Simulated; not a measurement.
# Dielectric function of MoS₂

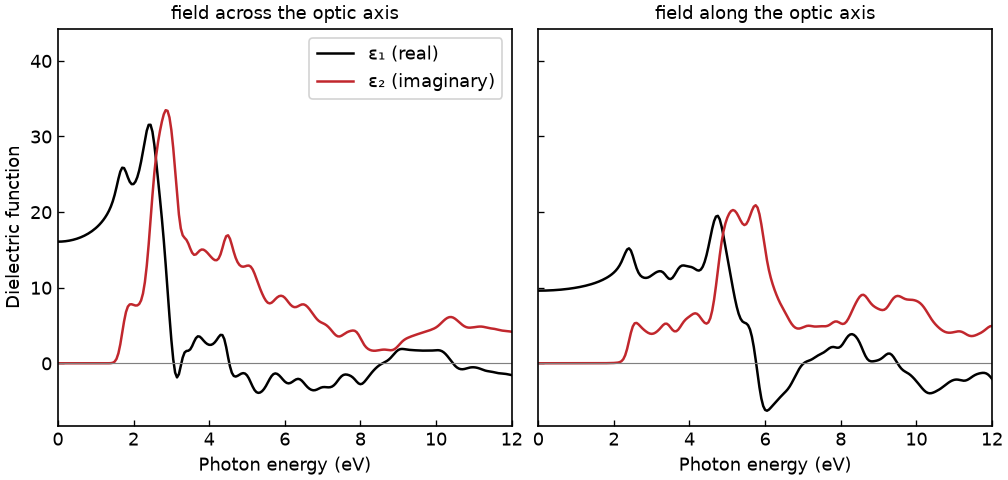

MoS₂ in the trigonal space group R3m; a = 3.160 Å and c = 18.450 Å. The program computed the response with PBE, for independent particles, on a mesh of 10 × 10 × 10 k-points, with Gaussian lines of 0.25 eV full width.

The curve of ε₁ starts from ε∞ = 16.09 with the field across the optic axis, which gives a refractive index of 4.01 for light well below the gap. ε₂ is largest at 2.9 eV, where it reaches 33.5, with a further clear peak at 4.5 eV. ε₁ first turns negative at 3.1 eV. With the field along the optic axis, ε₁ starts from 9.60 (an index of 3.10). ε₂ is largest at 5.8 eV (20.9) and almost as large at 5.2 eV, with further clear peaks at 8.6 and 9.5 eV. ε₁ first turns negative at 5.8 eV.

Small bumps, above all near the onset, can be left over from the k-mesh. Local fields are left out. Since PBE tends to underestimate gaps, a measured spectrum probably starts at higher energy, and what the run absorbs below the true gap is an error of the functional.

Measured cost: 40 s on 4 threads of Intel Xeon Platinum 8488C (Sapphire Rapids), shared host (SCF and optical response, PBE, MoS2, 3 atoms, k-mesh 8×8×8, cutoff 420 eV, dense mesh 10×10×10).
